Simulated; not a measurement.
**CHSi₂ (quartet): one geometry, many settings at a displaced geometry (v2)**

What do other methods and options give for CHSi₂ (quartet) at this geometry, and how long do they take?

Computed with an electronic-structure code, Gaussian basis. Level: the settings change from run to run.

20 further runs of the same task are left out: 8 that didn't finish, 12 set aside as unsound or not needed. Runs told in other sessions of the task aren't counted.

**1. The system**

The geometry is a PBE0/def2-TZVP stationary point (not a proven minimum) with its atoms shifted at random (size 0.100 Å).

4 atoms, charge 0, spin multiplicity 4.

Atoms are counted from 1 here; the program's logs count them from 0.

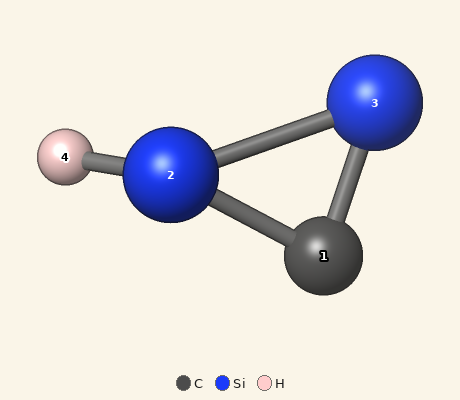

The structure; carbon dark grey, silicon blue, hydrogen pink; atoms are numbered from 1 in the order of the file.

**2. HF (UHF)/6-31G***

Input file in.yaml:

```yaml
crystal:
  periodic: [false, false, false]
  atoms:
    - {symbol: C, position_ang: [0.041581, -1.140469, -0.226359]}
    - {symbol: Si, position_ang: [0.037251, 0.176331, 1.170006]}
    - {symbol: Si, position_ang: [-0.018437, 0.297812, -1.145826]}
    - {symbol: H, position_ang: [-1.019722, 0.378305, 2.023574]}
basis:
  gaussian: {orbitals: "6-31G*"}
magnetization: {spin_polarized: true, initial_magnetization: 3}
hamiltonian: {xc: hf}
output: {orbitals: {seedname: orbitals}}
```

Started as:

```sh
$ dft run in.yaml --threads 1 --pin off --events-out ev --progress --plain --max-ram 2393MiB
```

The program printed:

```text
Functional definition: HF
  name "HF"
  cite "Fock, Z. Phys. 61, 126 (1930) doi:10.1007/BF01340294"
  parent pbe
  exchange = exact_x
  correlation = 0
506 factors; integrals over basis functions are off by at most 8.9e-4 eV
mean field evaluation 1: about -16761.6044 eV, gradient 1.5e1 eV
mean field evaluation 2: about -16761.6565 eV, gradient 1.5e1 eV
mean field evaluation 4: about -16763.6319 eV, gradient 3.0e0 eV
mean field evaluation 8: about -16764.0180 eV, gradient 5.1e-1 eV
mean field evaluation 16: about -16764.0541 eV, gradient 3.2e-4 eV
mean field evaluation 32: about -16764.0348 eV, gradient 2.1e-1 eV
mean field evaluation 64: about -16764.0485 eV, gradient 1.5e-1 eV
mean field evaluation 96: about -16758.8152 eV, gradient 1.8e1 eV
mean field evaluation 128: about -16762.2832 eV, gradient 5.0e-1 eV
mean field evaluation 160: about -16764.0541 eV, gradient 5.9e-3 eV
mean field -16764.05408319 eV, -616.0676244734 hartree, gradient 1.8e-5 eV, S^2 4.054253; 3 other end points of the search recorded, 0 dependent functions left out
reference -16764.05408319 eV, -616.0676244734 hartree; 19, 16 occupied and 36, 39 virtual orbitals, 506 factors
Total energy: -16764.05408319 eV, -616.0676244734 hartree
```

Run time: 1.9 s. Hardware: 1 thread of Arm Neoverse V1, shared host.

From the report: ⟨S²⟩ of the determinant 4.054 (pure quartet: 3.75).

**3. NEVPT2(3,4)/STO-3G**

in.yaml: that of step 2 with these lines changed.

```diff
@@ -8,5 +8,6 @@
 basis:
-  gaussian: {orbitals: "6-31G*"}
-magnetization: {spin_polarized: true, initial_magnetization: 3}
-hamiltonian: {xc: hf}
-output: {orbitals: {seedname: orbitals}}
+  gaussian: {orbitals: STO-3G}
+magnetization: {spin_polarized: false, initial_magnetization: 3}
+correlation: {method: sc_nevpt2, electrons: valence, active_space: {window: {electrons: 3, orbitals: 4}, states: [{multiplicity: 4, weights: [1, 1, 1]}]}}
+scf: {lower_state_search: off}
+output: {forces: true}
```

Launched as before.

The program printed:

```text
Functional definition: HF
  name "HF"
  cite "Fock, Z. Phys. 61, 126 (1930) doi:10.1007/BF01340294"
  parent pbe
  exchange = exact_x
  correlation = 0
these checks for a lower state are left out or cut short: stability, starts, cluster_reference, orbital_swaps, neighbouring_geometries, increment
437 factors; integrals over basis functions are off by at most 2.7e-8 eV
mean field evaluation 1: about -16567.1616 eV, gradient 1.4e1 eV
mean field evaluation 2: about -16567.1933 eV, gradient 1.4e1 eV
mean field evaluation 4: about -16568.6824 eV, gradient 2.1e0 eV
mean field evaluation 8: about -16568.9468 eV, gradient 2.0e-1 eV
mean field evaluation 16: about -16568.9649 eV, gradient 8.8e-2 eV
mean field -16569.06310889 eV, -608.9018383374 hartree, gradient 2.8e-6 eV, S^2 3.750000; 0 other end points of the search recorded, 0 dependent functions left out
reference -16569.06310889 eV, -608.9018383374 hartree; 19, 16 occupied and 5, 8 virtual orbitals, 437 factors
state -16568.40656264 eV, -608.8777107078 hartree
state -16565.79911761 eV, -608.7818888702 hartree
state -16564.58168750 eV, -608.7371491389 hartree
state -16568.40656264 eV, -608.8777107078 hartree; corrected -16572.60371028 eV, -609.0319530384 hartree
state -16565.79911761 eV, -608.7818888702 hartree; corrected -16569.29527928 eV, -608.9103704417 hartree
state -16564.58168750 eV, -608.7371491389 hartree; corrected -16568.93581699 eV, -608.8971604465 hartree
the calculation of the forces begins
Total energy: -16570.27826885 eV, -608.9464946422 hartree
Atom 0 at     0.041581    -1.140469    -0.226359 Å, force     0.107744    -2.763044     1.582549 eV/Å
Atom 1 at     0.037251     0.176331     1.170006 Å, force     2.406144    -0.251914    -3.819828 eV/Å
Atom 2 at    -0.018437     0.297812    -1.145826 Å, force    -0.292333     2.569305     0.986921 eV/Å
Atom 3 at    -1.019722     0.378305     2.023574 Å, force    -2.221555     0.445652     1.250359 eV/Å
Dipole moment:    -0.173756     0.391865    -0.084671 e Å
Checks for a lower state left out: stability, starts, cluster_reference, orbital_swaps, neighbouring_geometries, increment
```

Wall time 0.87 s (1 thread of Arm Neoverse V1, shared host).

From the report: 4 determinants; active occupations (of the averaged states) 1.00, 0.67, 0.67, 0.67.

**4. MP2 on ROHF/6-31G***

Input file in.yaml:

```yaml
crystal:
  periodic: [false, false, false]
  atoms:
    - {symbol: C, position_ang: [0.041581, -1.140469, -0.226359]}
    - {symbol: Si, position_ang: [0.037251, 0.176331, 1.170006]}
    - {symbol: Si, position_ang: [-0.018437, 0.297812, -1.145826]}
    - {symbol: H, position_ang: [-1.019722, 0.378305, 2.023574]}
basis:
  gaussian: {orbitals: "6-31G*"}
magnetization: {spin_polarized: false, initial_magnetization: 3}
correlation: {method: mp2, electrons: outside_noble_gas}
```

The command is unchanged.

The program printed:

```text
Functional definition: HF
  name "HF"
  cite "Fock, Z. Phys. 61, 126 (1930) doi:10.1007/BF01340294"
  parent pbe
  exchange = exact_x
  correlation = 0
506 factors; integrals over basis functions are off by at most 8.9e-4 eV
mean field evaluation 1: about -16761.5327 eV, gradient 1.8e1 eV
mean field evaluation 2: about -16761.5833 eV, gradient 1.8e1 eV
mean field evaluation 4: about -16763.3306 eV, gradient 3.2e0 eV
mean field evaluation 8: about -16763.5356 eV, gradient 6.6e-1 eV
mean field evaluation 16: about -16763.5514 eV, gradient 9.5e-4 eV
mean field evaluation 32: about -16763.5508 eV, gradient 7.6e-2 eV
mean field evaluation 64: about -16763.5368 eV, gradient 6.0e-1 eV
mean field evaluation 96: about -16763.5514 eV, gradient 2.6e-3 eV
mean field -16763.55136326 eV, -616.0491498564 hartree, gradient 5.7e-6 eV, S^2 3.750000; 8 other end points of the search recorded, 0 dependent functions left out
mean field evaluation 128: about -16763.6084 eV, gradient 4.3e0 eV
mean field evaluation 160: about -16763.8117 eV, gradient 3.2e0 eV
11 core orbitals not correlated: weight in the atoms' cores, before any rotation towards them, 1.000 or more for the frozen orbitals, at most 0.000 for the correlated occupied ones
reference -16763.55136326 eV, -616.0491498564 hartree; 8, 5 occupied and 36, 39 virtual orbitals, 506 factors
second order -7.07658469 eV of doubles, -0.17329584 eV of singles
Total energy: -16770.80124379 eV, -616.3155780518 hartree
```

Run time: 2.7 s. Hardware: 1 thread of Arm Neoverse V1, shared host.

**5. HF (UHF)/cc-pVDZ**

in.yaml: that of step 4 with these lines changed.

```diff
@@ -8,4 +8,6 @@
 basis:
-  gaussian: {orbitals: "6-31G*"}
-magnetization: {spin_polarized: false, initial_magnetization: 3}
-correlation: {method: mp2, electrons: outside_noble_gas}
+  gaussian: {orbitals: cc-pVDZ}
+magnetization: {spin_polarized: true, initial_magnetization: 3}
+hamiltonian: {xc: hf}
+scf: {lower_state_search: off}
+output: {forces: true, orbitals: {seedname: orbitals}}
```

The command is unchanged.

The program printed:

```text
Functional definition: HF
  name "HF"
  cite "Fock, Z. Phys. 61, 126 (1930) doi:10.1007/BF01340294"
  parent pbe
  exchange = exact_x
  correlation = 0
these checks for a lower state are left out or cut short: stability, starts, cluster_reference, orbital_swaps, neighbouring_geometries, increment
545 factors; integrals over basis functions are off by at most 9.4e-4 eV
mean field evaluation 1: about -16762.4628 eV, gradient 1.6e1 eV
mean field evaluation 2: about -16762.4699 eV, gradient 1.6e1 eV
mean field evaluation 4: about -16764.6518 eV, gradient 3.0e0 eV
mean field evaluation 8: about -16765.0252 eV, gradient 4.7e-1 eV
mean field evaluation 16: about -16765.0562 eV, gradient 3.6e-6 eV
mean field -16765.05619848 eV, -616.1044515310 hartree, gradient 3.6e-6 eV, S^2 4.025982; 0 other end points of the search recorded, 0 dependent functions left out
the calculation of the forces begins
reference -16765.05619848 eV, -616.1044515310 hartree; 19, 16 occupied and 36, 39 virtual orbitals, 545 factors
Total energy: -16765.05619848 eV, -616.1044515310 hartree
Atom 0 at     0.041581    -1.140469    -0.226359 Å, force    -0.027752    -1.398005     0.042464 eV/Å
Atom 1 at     0.037251     0.176331     1.170006 Å, force     2.470252     0.124575    -0.869041 eV/Å
Atom 2 at    -0.018437     0.297812    -1.145826 Å, force    -0.117686     0.903570    -0.798582 eV/Å
Atom 3 at    -1.019722     0.378305     2.023574 Å, force    -2.324814     0.369861     1.625159 eV/Å
Dipole moment:    -0.038375     0.196815    -0.042803 e Å
Checks for a lower state left out: stability, starts, cluster_reference, orbital_swaps, neighbouring_geometries, increment
```

It took 0.75 s on 1 thread of Arm Neoverse V1, shared host.

From the report: ⟨S²⟩ of the determinant 4.026 (pure quartet: 3.75).

**6. CCSD(T)/STO-3G**

in.yaml: that of step 5 with these lines changed.

```diff
@@ -8,6 +8,6 @@
 basis:
-  gaussian: {orbitals: cc-pVDZ}
+  gaussian: {orbitals: STO-3G}
 magnetization: {spin_polarized: true, initial_magnetization: 3}
-hamiltonian: {xc: hf}
+hamiltonian: {xc: {name: PBE0}}
+correlation: {method: ccsd_t, electrons: valence}
 scf: {lower_state_search: off}
-output: {forces: true, orbitals: {seedname: orbitals}}
```

Same command.

The program printed:

```text
Functional definition: PBE0
  name "PBE0"
  cite "Adamo & Barone, J. Chem. Phys. 110, 6158 (1999) doi:10.1063/1.478522"
  cite "Perdew, Burke & Ernzerhof, Phys. Rev. Lett. 77, 3865 (1996) doi:10.1103/PhysRevLett.77.3865"
  parent pbe
  parameter a = 0.25
  parameter kappa = 0.804
  parameter beta = 0.06672455060314922
  exchange = (1 - a)*pbe_x(kappa = kappa, mu = beta*pi^2/3) + a*exact_x
  correlation = pbe_c(beta = beta)
these checks for a lower state are left out or cut short: stability, starts, cluster_reference, orbital_swaps, neighbouring_geometries, increment
270 factors; integrals over basis functions are off by at most 2.5e-5 eV
mean field evaluation 1: about -16593.1180 eV, gradient 2.3e1 eV
mean field evaluation 2: about -16593.1156 eV, gradient 2.3e1 eV
mean field evaluation 4: about -16596.8689 eV, gradient 4.3e0 eV
mean field evaluation 8: about -16597.0716 eV, gradient 1.6e-1 eV
mean field evaluation 16: about -16597.0748 eV, gradient 2.6e-3 eV
mean field -16597.07478897 eV, -609.9312485934 hartree, gradient 2.8e-6 eV, S^2 3.768550; 0 other end points of the search recorded, 0 dependent functions left out
11 core orbitals not correlated: weight in the atoms' cores, before any rotation towards them, 0.999 or more for the frozen orbitals, at most 0.000 for the correlated occupied ones
reference -16568.87438427 eV, -608.8949028354 hartree; 8, 5 occupied and 5, 8 virtual orbitals, 270 factors
second order -4.10790068 eV of doubles, -0.12462100 eV of singles
cycle   1  -4.27216752 eV  change   -3.6e-2 eV  update   9.1e-2
cycle   2  -4.52367681 eV  change   -2.5e-1 eV  update   3.6e-2
cycle   3  -4.62127055 eV  change   -9.8e-2 eV  update   2.1e-2
cycle   4  -4.64261420 eV  change   -2.1e-2 eV  update   1.0e-2
cycle   5  -4.64832084 eV  change   -5.7e-3 eV  update   5.5e-3
cycle   6  -4.64903110 eV  change   -7.1e-4 eV  update   3.1e-3
cycle   7  -4.65104106 eV  change   -2.0e-3 eV  update   1.3e-3
cycle   8  -4.65120000 eV  change   -1.6e-4 eV  update   5.6e-4
cycle   9  -4.65122853 eV  change   -2.9e-5 eV  update   2.8e-4
cycle  10  -4.65130176 eV  change   -7.3e-5 eV  update   1.3e-4
cycle  11  -4.65131834 eV  change   -1.7e-5 eV  update   7.6e-5
cycle  12  -4.65134821 eV  change   -3.0e-5 eV  update   4.7e-5
cycle  13  -4.65131837 eV  change    3.0e-5 eV  update   3.2e-5
cycle  14  -4.65132851 eV  change   -1.0e-5 eV  update   2.0e-5
cycle  15  -4.65132649 eV  change    2.0e-6 eV  update   1.1e-5
perturbative correction -0.18425558 eV, -0.0067712675 hartree
Total energy: -16573.70996633 eV, -609.0726071987 hartree
Checks for a lower state left out: stability, starts, cluster_reference, orbital_swaps, neighbouring_geometries, increment
```

It took 0.9 s on 1 thread of Arm Neoverse V1, shared host.

From the report: ⟨S²⟩ of the determinant 3.769 (pure quartet: 3.75); correlation -4.8356 eV; T1 0.021; largest double amplitude 0.11. The orbitals are Kohn-Sham ones, so correlation energy and T1 don't compare with those on Hartree-Fock orbitals.

**7. CCSD(T)/6-31G**

in.yaml: that of step 6 with these lines changed.

```diff
@@ -8,6 +8,6 @@
 basis:
-  gaussian: {orbitals: STO-3G}
+  gaussian: {orbitals: 6-31G}
 magnetization: {spin_polarized: true, initial_magnetization: 3}
 hamiltonian: {xc: {name: PBE0}}
-correlation: {method: ccsd_t, electrons: valence}
-scf: {lower_state_search: off}
+correlation: {method: ccsd_t, electrons: outside_noble_gas, diis_vectors: 1}
+output: {forces: true}
```

The command is unchanged.

The program printed:

```text
Functional definition: PBE0
  name "PBE0"
  cite "Adamo & Barone, J. Chem. Phys. 110, 6158 (1999) doi:10.1063/1.478522"
  cite "Perdew, Burke & Ernzerhof, Phys. Rev. Lett. 77, 3865 (1996) doi:10.1103/PhysRevLett.77.3865"
  parent pbe
  parameter a = 0.25
  parameter kappa = 0.804
  parameter beta = 0.06672455060314922
  exchange = (1 - a)*pbe_x(kappa = kappa, mu = beta*pi^2/3) + a*exact_x
  correlation = pbe_c(beta = beta)
439 factors; integrals over basis functions are off by at most 1.6e-4 eV
mean field evaluation 1: about -16785.3960 eV, gradient 3.0e1 eV
mean field evaluation 2: about -16785.4693 eV, gradient 3.0e1 eV
mean field evaluation 4: about -16790.7698 eV, gradient 5.5e0 eV
mean field evaluation 8: about -16791.0927 eV, gradient 3.1e-1 eV
mean field evaluation 16: about -16791.0962 eV, gradient 2.9e-3 eV
mean field evaluation 32: about -16791.0942 eV, gradient 2.5e-1 eV
mean field -16791.09620643 eV, -617.0614041724 hartree, gradient 2.1e-6 eV, S^2 3.767337; 6 other end points of the search recorded, 0 dependent functions left out
11 core orbitals not correlated: weight in the atoms' cores, before any rotation towards them, 1.000 or more for the frozen orbitals, at most 0.000 for the correlated occupied ones
reference -16761.12570404 eV, -615.9600085244 hartree; 8, 5 occupied and 18, 21 virtual orbitals, 439 factors
second order -5.03444073 eV of doubles, -0.21360163 eV of singles
cycle   1  -5.10666518 eV  change    1.4e-1 eV  update   9.8e-2
cycle   2  -5.38533647 eV  change   -2.8e-1 eV  update   3.6e-2
cycle   3  -5.41921353 eV  change   -3.4e-2 eV  update   1.9e-2
cycle   4  -5.48014013 eV  change   -6.1e-2 eV  update   1.2e-2
cycle   5  -5.47823534 eV  change    1.9e-3 eV  update   6.6e-3
cycle   6  -5.48820221 eV  change   -1.0e-2 eV  update   4.1e-3
cycle   7  -5.48574143 eV  change    2.5e-3 eV  update   2.8e-3
cycle   8  -5.48962701 eV  change   -3.9e-3 eV  update   1.9e-3
cycle   9  -5.48862988 eV  change    1.0e-3 eV  update   1.2e-3
cycle  10  -5.49017061 eV  change   -1.5e-3 eV  update   7.8e-4
cycle  11  -5.48975234 eV  change    4.2e-4 eV  update   5.1e-4
cycle  12  -5.49031811 eV  change   -5.7e-4 eV  update   3.6e-4
cycle  13  -5.49016378 eV  change    1.5e-4 eV  update   2.5e-4
cycle  14  -5.49043841 eV  change   -2.7e-4 eV  update   1.7e-4
cycle  15  -5.49035958 eV  change    7.9e-5 eV  update   1.0e-4
cycle  16  -5.49046438 eV  change   -1.0e-4 eV  update   7.1e-5
cycle  17  -5.49043448 eV  change    3.0e-5 eV  update   4.8e-5
cycle  18  -5.49048146 eV  change   -4.7e-5 eV  update   3.4e-5
cycle  19  -5.49046724 eV  change    1.4e-5 eV  update   2.3e-5
cycle  20  -5.49048891 eV  change   -2.2e-5 eV  update   1.5e-5
cycle  21  -5.49048199 eV  change    6.9e-6 eV  update   9.7e-6
cycle  22  -5.49049023 eV  change   -8.2e-6 eV  update   6.9e-6
cycle  23  -5.49048744 eV  change    2.8e-6 eV  update   4.7e-6
cycle  24  -5.49049159 eV  change   -4.2e-6 eV  update   3.4e-6
cycle  25  -5.49049011 eV  change    1.5e-6 eV  update   2.2e-6
cycle  26  -5.49049184 eV  change   -1.7e-6 eV  update   1.5e-6
cycle  27  -5.49049127 eV  change    5.7e-7 eV  update   1.0e-6
cycle  28  -5.49049198 eV  change   -7.1e-7 eV  update   7.6e-7
cycle  29  -5.49049168 eV  change    3.0e-7 eV  update   5.4e-7
cycle  30  -5.49049202 eV  change   -3.4e-7 eV  update   4.0e-7
perturbative correction -0.29859575 eV, -0.0109731913 hartree
the calculation of the forces begins
Total energy: -16766.91479181 eV, -616.1727535760 hartree
Atom 0 at     0.041581    -1.140469    -0.226359 Å, force    -0.023174    -3.319068     0.415823 eV/Å
Atom 1 at     0.037251     0.176331     1.170006 Å, force     2.949765     0.583590     0.475933 eV/Å
Atom 2 at    -0.018437     0.297812    -1.145826 Å, force    -0.165010     2.355374    -2.883359 eV/Å
Atom 3 at    -1.019722     0.378305     2.023574 Å, force    -2.761581     0.380104     1.991604 eV/Å
Dipole moment:    -0.106078     0.249399    -0.070577 e Å
```

Run time: 7.5 s. Hardware: 1 thread of Arm Neoverse V1, shared host.

From the report: ⟨S²⟩ of the determinant 3.767 (pure quartet: 3.75); correlation -5.7891 eV; T1 0.017; largest double amplitude 0.08. The orbitals are Kohn-Sham ones, so correlation energy and T1 don't compare with those on Hartree-Fock orbitals.

**8. CCSD/cc-pVDZ**

in.yaml: that of step 7 with these lines changed.

```diff
@@ -8,6 +8,5 @@
 basis:
-  gaussian: {orbitals: 6-31G}
+  gaussian: {orbitals: cc-pVDZ}
 magnetization: {spin_polarized: true, initial_magnetization: 3}
-hamiltonian: {xc: {name: PBE0}}
-correlation: {method: ccsd_t, electrons: outside_noble_gas, diis_vectors: 1}
-output: {forces: true}
+hamiltonian: {xc: {name: r2SCAN}}
+correlation: {method: ccsd, electrons: outside_noble_gas}
```

Launched as before.

The program printed:

```text
Functional definition: r2SCAN
  name "r2SCAN"
  cite "Furness, Kaplan, Ning, Perdew & Sun, J. Phys. Chem. Lett. 11, 8208 (2020) doi:10.1021/acs.jpclett.0c02405"
  cite "Furness, Kaplan, Ning, Perdew & Sun, J. Phys. Chem. Lett. 11, 9248 (2020) doi:10.1021/acs.jpclett.0c03077"
  parent r2scan
  parameter k0 = 0.174
  parameter k1 = 0.065
  parameter a1 = 4.9479
  exchange = r2scan_x(k0 = k0, k1 = k1, a1 = a1)
  correlation = r2scan_c
545 factors; integrals over basis functions are off by at most 9.4e-4 eV
mean field evaluation 1: about -16790.3834 eV, gradient 4.0e1 eV
mean field evaluation 2: about -16790.3822 eV, gradient 4.0e1 eV
mean field evaluation 4: about -16797.8571 eV, gradient 1.5e1 eV
mean field evaluation 8: about -16799.9430 eV, gradient 4.9e-1 eV
mean field evaluation 16: about -16799.9469 eV, gradient 1.7e-3 eV
mean field evaluation 32: about -16799.7516 eV, gradient 1.9e0 eV
mean field evaluation 64: about -16796.9835 eV, gradient 7.8e0 eV
mean field -16799.94690688 eV, -617.3866614150 hartree, gradient 3.1e-6 eV, S^2 3.773522; 5 other end points of the search recorded, 0 dependent functions left out
11 core orbitals not correlated: weight in the atoms' cores, before any rotation towards them, 1.000 or more for the frozen orbitals, at most 0.000 for the correlated occupied ones
reference -16764.40410414 eV, -616.0804875058 hartree; 8, 5 occupied and 36, 39 virtual orbitals, 545 factors
second order -7.93123099 eV of doubles, -0.26966776 eV of singles
cycle   1  -7.99318099 eV  change    2.1e-1 eV  update   1.1e-1
cycle   2  -8.35807459 eV  change   -3.6e-1 eV  update   3.8e-2
cycle   3  -8.44502116 eV  change   -8.7e-2 eV  update   1.5e-2
cycle   4  -8.45007704 eV  change   -5.1e-3 eV  update   5.8e-3
cycle   5  -8.44999297 eV  change    8.4e-5 eV  update   3.2e-3
cycle   6  -8.44965916 eV  change    3.3e-4 eV  update   1.7e-3
cycle   7  -8.44979298 eV  change   -1.3e-4 eV  update   8.4e-4
cycle   8  -8.45008998 eV  change   -3.0e-4 eV  update   4.4e-4
cycle   9  -8.44987649 eV  change    2.1e-4 eV  update   2.1e-4
cycle  10  -8.44987208 eV  change    4.4e-6 eV  update   1.1e-4
cycle  11  -8.44991482 eV  change   -4.3e-5 eV  update   6.2e-5
cycle  12  -8.44988223 eV  change    3.3e-5 eV  update   3.9e-5
cycle  13  -8.44991201 eV  change   -3.0e-5 eV  update   2.6e-5
cycle  14  -8.44989169 eV  change    2.0e-5 eV  update   1.8e-5
cycle  15  -8.44989387 eV  change   -2.2e-6 eV  update   1.3e-5
Total energy: -16772.85399801 eV, -616.3910153781 hartree
```

It took 14 s on 1 thread of Arm Neoverse V1, shared host.

From the report: ⟨S²⟩ of the determinant 3.774 (pure quartet: 3.75); correlation -8.4499 eV; T1 0.012; largest double amplitude 0.06. The orbitals are Kohn-Sham ones, so correlation energy and T1 don't compare with those on Hartree-Fock orbitals.

[end of part 1 of 2]
